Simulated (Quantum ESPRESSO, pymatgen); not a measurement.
# LaSb: relaxed cells against the measured structure, part 2 of 2

A determination of LaSb (Journal of the Less-Common Metals 166 221 1990; from the Crystallography Open Database) has the symmetry Fm-3m by its coordinates and, in the standard setting, a = 6.4900 Å; the temperature isn't stated. Of 2 other database entries left by a screen for date, conditions and known doubts (one for each paper, copies merged, outliers from papers on other subjects dropped), 2 agree within 0.3 % on the edges; their volumes differ by -0.7 to +0.5 %. The edges are given to two decimals, so volume errors under about 0.2 % aren't resolved. The calculations give a static lattice, without the thermal and zero-point expansion that the measured cell holds, so a cell somewhat smaller than measured can be the better one. How near does each level of theory come, and at what cost?

Plane-wave DFT relaxations.

So far, conv a (Å): step 2 (PBEsol, the base run (Quantum ESPRESSO, GBRV 1.5 ultrasoft)) 6.45; step 3 (LDA) 6.40; step 4 (vdW-DF-cx) 6.46; step 5 (rVV10) 6.58.

### 6. rev-vdW-DF2

Level of this step: DFT, rev-vdW-DF2, plane waves, GBRV 1.5 ultrasoft potentials, scalar-relativistic, no spin, cell and ions relaxed at zero pressure, no thermal or zero-point expansion (Quantum ESPRESSO).

rev-vdW-DF2 pairs the second vdW-DF kernel with a softer exchange; it runs on the PBE potentials.

File pw.in:

```
&control
  calculation = 'vc-relax'
  pseudo_dir = './'
  outdir = './tmp'
  disk_io = 'none'
  tstress = .true.
  tprnfor = .true.
  forc_conv_thr = 3.89e-04
  etot_conv_thr = 1.0e-4
  nstep = 60
/
&system
  ibrav = 0
  nat = 2
  ntyp = 2
  ecutwfc = 40
  ecutrho = 240
  occupations = 'smearing'
  smearing = 'fd'
  degauss = 0.00367
  input_dft = 'vdw-df2-b86r'
/
&electrons
  conv_thr = 1.0e-08
  mixing_beta = 0.4
  electron_maxstep = 120
/
&ions
/
&cell
  press_conv_thr = 0.15
/
ATOMIC_SPECIES
  La 138.905 la_pbe_v1.uspp.F.UPF
  Sb 121.760 sb_pbe_v1.4.uspp.F.UPF
CELL_PARAMETERS angstrom
  0.00000000 3.24500000 3.24500000
  3.24500000 0.00000000 3.24500000
  3.24500000 3.24500000 0.00000000
ATOMIC_POSITIONS crystal
  La 0.00000000 0.00000000 0.00000000
  Sb 0.50000000 0.50000000 0.50000000
K_POINTS automatic
  9 9 9 0 0 0
```

Launch:

```console
$ OMP_NUM_THREADS=1 mpirun -n 4 pw.x -nk 4 -in pw.in > pw.x.log
```

The log of the run:

```text
[banner, memory and clock lines left out]
Program PWSCF v.7.5 starts

          URL

     IMPORTANT: XC functional enforced from input :
     Exchange-correlation= VDW-DF2-B86R
                           (   1   4  26   0   2   0   0)
     Any further DFT definition will be discarded
     Please, verify this is what you really want

     Message from routine setup:
     using ibrav=0 with symmetry is DISCOURAGED, use correct ibrav instead

[...]
0.00000000   0.00000000   0.00000007            0.00        0.00        0.01

     Message from routine punch:
     Nothing written, as per user request (disk_io='none')

     [... timings left out ...]
Note: The following floating-point exceptions are signalling: IEEE_UNDERFLOW_FLAG
Note: The following floating-point exceptions are signalling: IEEE_UNDERFLOW_FLAG
Note: The following floating-point exceptions are signalling: IEEE_UNDERFLOW_FLAG
Note: The following floating-point exceptions are signalling: IEEE_UNDERFLOW_FLAG
[key lines of the parts left out:]
!    total energy              =    -287.56915015 Ry
the Fermi energy is     9.6813 ev
convergence has been achieved in  14 iterations
```

It took 67 s on 4 MPI ranks of Arm Neoverse V2, shared host; peak memory 0.63 GiB; 4.4 min of CPU time.

Conventional cell: a = 6.5061 Å (+0.25 %); volume 34.425 Å³ an atom.

rev-vdW-DF2: volume error +0.7 %, against -1.7 % for PBEsol; the edges move by 0.83 % at most.

### 7. PBEsol (QE, PseudoDojo)

Quantum ESPRESSO runs PBEsol again with another set of potentials, PseudoDojo 0.4.1 norm-conserving, and a cutoff of 1143 eV that wasn't tested.

Edit pw.in of step 6 so:

```diff
@@ -15,4 +15,4 @@
   ntyp = 2
-  ecutwfc = 40
-  ecutrho = 240
+  ecutwfc = 84
+  ecutrho = 336
   occupations = 'smearing'
@@ -20,3 +20,2 @@
   degauss = 0.00367
-  input_dft = 'vdw-df2-b86r'
 /
@@ -33,4 +32,4 @@
 ATOMIC_SPECIES
-  La 138.905 la_pbe_v1.uspp.F.UPF
-  Sb 121.760 sb_pbe_v1.4.uspp.F.UPF
+  La 138.905 La.upf
+  Sb 121.760 Sb.upf
 CELL_PARAMETERS angstrom
```

The log of the run:

```text
[banner, memory and clock lines left out]
Program PWSCF v.7.5 starts

          URL

     Message from routine setup:
     using ibrav=0 with symmetry is DISCOURAGED, use correct ibrav instead

     G-vector sticks info

     bravais-lattice index     =            0
     lattice parameter (alat)  =       8.6722  a.u.
     unit-cell volume          =     461.1802 (a.u.)^3
     number of atoms/cell      =            2
[...]
Total force =     0.000000     Total SCF correction =     0.000000

     Computing stress (Cartesian axis) and pressure

          total   stress  (Ry/bohr**3)                   (kbar)     P=       -0.22
[...]
0.00000000  -0.00000152  -0.00000000            0.00       -0.22       -0.00
   0.00000000  -0.00000000  -0.00000152            0.00       -0.00       -0.22

     Message from routine punch:
     Nothing written, as per user request (disk_io='none')

     [... timings left out ...]
[key lines of the parts left out:]
!    total energy              =    -251.97579443 Ry
the Fermi energy is    10.0395 ev
convergence has been achieved in  14 iterations
```

Wall time 2.2 min (4 MPI ranks); peak memory 0.37 GiB.

Conventional cell: a = 6.4452 Å (-0.69 %); volume 33.468 Å³ an atom.

PBEsol (QE, PseudoDojo): volume error -2.1 %, against -1.7 % for PBEsol; the edges move by 0.11 % at most.

### 8. PBEsol-D3(BJ)

A dispersion term is added to PBEsol, to see how much it pulls the cell in.

Edit pw.in of step 7 so:

```diff
@@ -15,4 +15,4 @@
   ntyp = 2
-  ecutwfc = 84
-  ecutrho = 336
+  ecutwfc = 40
+  ecutrho = 240
   occupations = 'smearing'
@@ -20,2 +20,5 @@
   degauss = 0.00367
+  vdw_corr = 'dft-d3'
+  dftd3_version = 4
+  dftd3_threebody = .false.
 /
@@ -32,4 +35,4 @@
 ATOMIC_SPECIES
-  La 138.905 La.upf
-  Sb 121.760 Sb.upf
+  La 138.905 la_pbesol_v1.uspp.F.UPF
+  Sb 121.760 sb_pbesol_v1.4.uspp.F.UPF
 CELL_PARAMETERS angstrom
```

The log of the run:

```text
[banner, memory and clock lines left out]
Program PWSCF v.7.5 starts

          URL

     Message from routine setup:
     using ibrav=0 with symmetry is DISCOURAGED, use correct ibrav instead

     G-vector sticks info

     bravais-lattice index     =            0
     lattice parameter (alat)  =       8.6722  a.u.
     unit-cell volume          =     461.1802 (a.u.)^3
     number of atoms/cell      =            2
[...]
-0.00000000  -0.00000000   0.00000236           -0.00       -0.00        0.35

     Message from routine punch:
     Nothing written, as per user request (disk_io='none')

     [... timings left out ...]
Note: The following floating-point exceptions are signalling: IEEE_UNDERFLOW_FLAG
Note: The following floating-point exceptions are signalling: IEEE_UNDERFLOW_FLAG
Note: The following floating-point exceptions are signalling: IEEE_UNDERFLOW_FLAG
Note: The following floating-point exceptions are signalling: IEEE_UNDERFLOW_FLAG
[key lines of the parts left out:]
!    total energy              =    -287.04718837 Ry
the Fermi energy is    10.4328 ev
convergence has been achieved in  15 iterations
```

It took 49 s on 4 MPI ranks; peak memory 0.46 GiB; 3.3 min of CPU time.

Conventional cell: a = 6.3636 Å (-1.95 %); volume 32.212 Å³ an atom.

PBEsol-D3(BJ): volume error -5.7 %, against -1.7 % for PBEsol; the edges move by 1.38 % at most.

### 9. All runs together

| run | Δa (%) | ΔV (%) | wall time |
| --- | --- | --- | --- |
| PBEsol | -0.58 | -1.7 | 42 s |
| LDA | -1.38 | -4.1 | 45 s |
| vdW-DF-cx | -0.41 | -1.2 | 63 s |
| rVV10 | +1.45 | +4.4 | 61 s |
| rev-vdW-DF2 | +0.25 | +0.7 | 67 s |
| PBEsol (QE, PseudoDojo) | -0.69 | -2.1 | 2.2 min |
| PBEsol-D3(BJ) | -1.95 | -5.7 | 49 s |

Quantum ESPRESSO times are on 4 MPI ranks of Arm Neoverse V2, shared host.

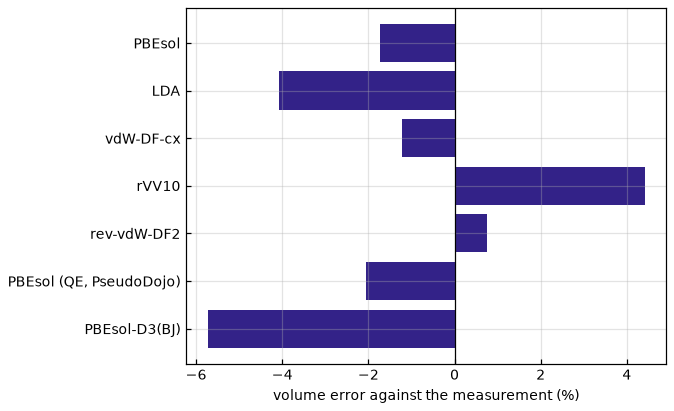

Volume error of each run; bars to the left are cells smaller than measured.

### 10. Outcome

| Property | Result |
| --- | --- |
| measured volume | 34.170 Å³ an atom |
| range over the levels shown, base settings | -5.7 to +4.4 % |
| a, rev-vdW-DF2 | 6.5061 Å (measured 6.4900 Å) |

In words: Among the levels shown here at base settings, second runs of a level in another program or with other potentials apart, nearest the measured volume is rev-vdW-DF2 (+0.7 %) and furthest PBEsol-D3(BJ) (-5.7 %). Thermal and zero-point motion add to the measured volume, from a few tenths of a percent in stiff or open networks to a few percent in soft salts, soft metals and crystals of the lightest elements, and a static lattice lacks it, so the fair target lies somewhat below the measured value, by an amount that wasn't calculated. The other entries differ from the reference by up to 0.7 % in volume. The order among levels that lie close together is therefore not settled, and convergence was looked at for the base level at most. PBEsol adds 2.4 points of volume to LDA, and both lie below the measurement. Dispersion changes the volume by -4.0 points in PBEsol-D3(BJ). PBEsol (QE, PseudoDojo) lands -0.3 points from the PBEsol run with GBRV potentials; its own cutoff and mesh weren't tested. Among the Quantum ESPRESSO levels shown, wall times run from 42 s (PBEsol) to 67 s (rev-vdW-DF2); they depend on the number of relaxation steps and on a shared host as well as on the functional. The series held 8 more runs that this account leaves out, of which 2 used unsound settings on purpose. Their results may lie outside the ranges given here.

[Logs are printed without paths, hosts, clocks, repeated set-up lines and the standing remarks that a program may print on its own settings, such as how far it seeks lower states.]

[Hosts, paths, dates, database ids (printed as entryN), source tags and the programs' standing remarks are cut or masked in the printed files.]

[Quantum ESPRESSO's closing line is left out.]
